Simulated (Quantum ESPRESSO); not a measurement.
# Neighbours in Sr₂ScIrO₆, shell by shell

Sr₂ScIrO₆ in the monoclinic space group C2/m, with a = 9.659 Å, b = 5.567 Å, c = 5.626 Å and β = 125.5°. The picture shows the structure after relaxing cell and atoms with PBEsol with D3(BJ) dispersion in Quantum ESPRESSO.

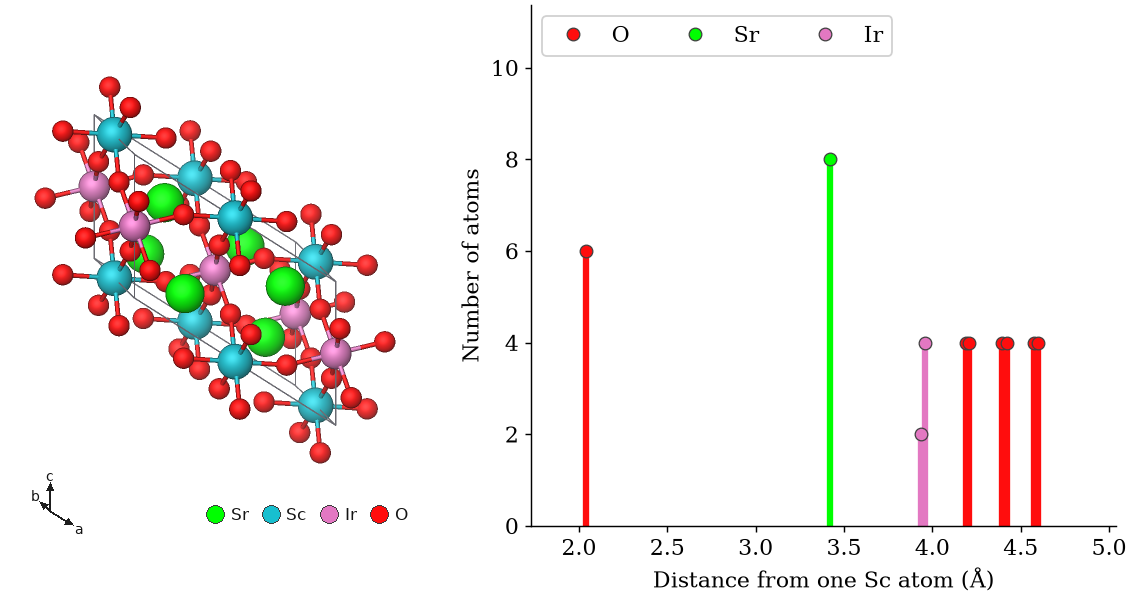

Counting outward from one Sc, the atoms come in shells: 6 O at 2.04 Å, 8 Sr at 3.42 Å, 2 Ir at 3.93 Å and 4 Ir at 3.96 Å. These are the distances at which a pair distribution function of the crystal peaks.

| distance (Å) | element | atoms |
| --- | --- | --- |
| 2.037 | O | 6 |
| 3.420 | Sr | 8 |
| 3.933 | Ir | 2 |
| 3.957 | Ir | 4 |
| 4.189 | O | 4 |
| 4.209 | O | 4 |
| 4.395 | O | 4 |
| 4.423 | O | 4 |
| 4.577 | O | 4 |
| 4.598 | O | 4 |

The structure is taken as given: this run doesn't tell whether it is the form that the compound takes at room conditions.

Measured cost: 20 min on 4 MPI ranks of Arm Neoverse V2, shared host (Quantum ESPRESSO's pw.x, cell relaxation, PBEsol+D3(BJ), Sr2ScIrO6, 10 atoms, k-mesh 6×6×6, cutoff 612.3 eV).

[This study's Quantum ESPRESSO runs used version 7.5.]
